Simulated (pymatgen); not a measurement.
# Which structure gives this powder pattern?

A compound of lithium and hydrogen in the ratio 1 : 1, with a density of 0.78 g/cm³, gives this powder pattern with Cu Kα radiation (1.5418 Å). What is its structure?

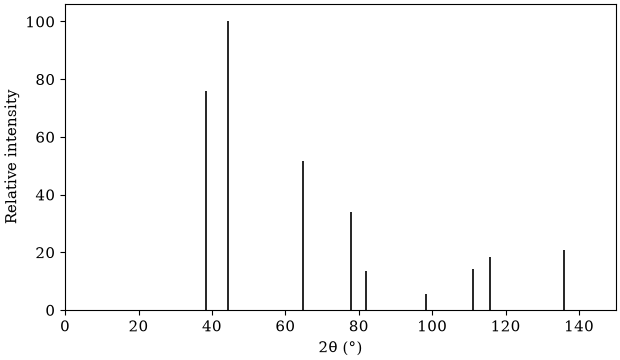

## Solution

1. With Cu Kα radiation (1.5418 Å) the first seven lines stand at 2θ = 38.27°, 44.48°, 64.73°, 77.76°, 81.93°, 98.40° and 111.16°. Their sin² θ stand to each other as 3, 4, 8, 11, 12, 16 and 19, sums of three squares. Only lines with all indices odd or all even occur, so the lattice is face-centred cubic, with a = 4.074 Å.
2. A formula unit weighs 7.9 g/mol. With the density of 0.78 g/cm³ the cell holds ρa³N_A/M = 4.00 of them, so four.
3. Four lithium atoms on a face-centred lattice leave two likely places for the four hydrogen atoms: halfway along the edges (rock salt) or at a quarter of the cell's diagonals (zinc blende). In rock salt the two kinds scatter in phase for (200) and in opposite phase for (111); in zinc blende it is (200) that they weaken. Counting electrons, (200) should have about 2.1 times the intensity of (111) in rock salt and 0.21 times in zinc blende. The pattern shows 1.3, so it is rock salt.

LiH has the rock salt structure, space group Fm3̄m, a = 4.074 Å. Each atom has six neighbours of the other kind at a/2 = 2.04 Å. (The pattern is a simulation.)

Cost of the run (pymatgen, X-ray powder pattern, LiH): 3.1 s of wall time on 1 thread of Arm Neoverse N1, shared host.
